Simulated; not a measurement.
System: K₂Sn₂O₃, space group C2 (No. 5), 7 atoms in the cell.

```yaml
crystal:
  lattice:
    - [5.22496, -3.02567, -0.00453]
    - [5.22496, 3.02567, -0.00453]
    - [-3.37122, 0.00000, 5.00764]
  atoms:
    - { symbol: K, position: [0.99548, 0.00452, 0.00000] }
    - { symbol: K, position: [0.48839, 0.51161, 0.50000] }
    - { symbol: Sn, position: [0.22652, 0.25115, 0.76359] }
    - { symbol: Sn, position: [0.74885, 0.77348, 0.23641] }
    - { symbol: O, position: [0.97748, 0.02252, 0.50000] }
    - { symbol: O, position: [0.03270, 0.46939, 0.05154] }
    - { symbol: O, position: [0.53061, 0.96730, 0.94846] }
```

Method: DFT PBE, scalar-relativistic, plane waves, PAW, no spin polarisation, 6×6×6 k mesh, 420 eV cutoff, Gaussian smearing of 0.02 eV.

What does the calculation give for the electronic structure? The path is Γ–C|C2–Y2–Γ–M2–D|D2–A–Γ|L2–Γ–V2.

The bands leave a gap. The gap along this path is 1.48 eV and direct: both edges lie at Γ. The top valence level at Γ is a single band, not degenerate (spin aside). The top valence band spans 1.6 eV and the lowest conduction band 1.3 eV. The direct gaps are 3.46 eV at M2, 4.16 eV at A and 2.94 eV at Y2.

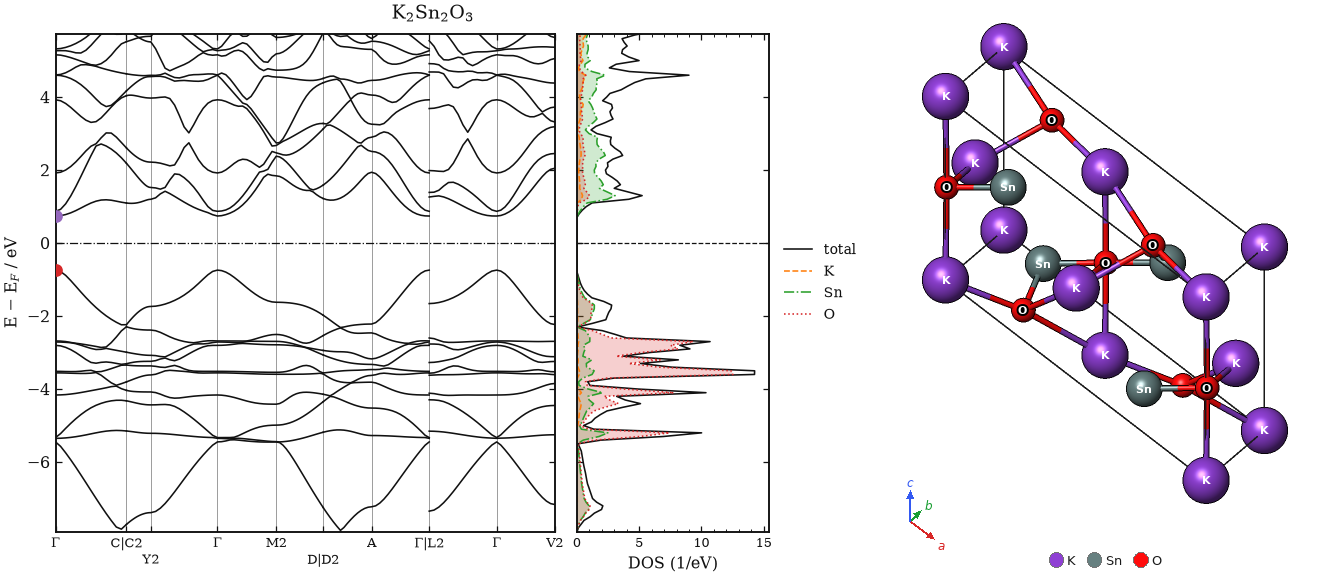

Band structure and density of states, beside the structure. Energies are counted from the Fermi level. The partial curves are projected on Löwdin-orthogonalised atomic shells; they sum to less than the total at higher energies, where shells without a projector contribute.

Timing: the PBE single point behind this (7 atoms in its input) took 5 min on one thread of Arm Neoverse V2, with a peak memory of 1.1 GiB. Command: `dft run input.yaml --threads 1 --pin off --max-ram 2560MiB --backend cpu --events-out ev --progress --plain --runs-dir out`. The host was shared with other jobs. The program was a development build.
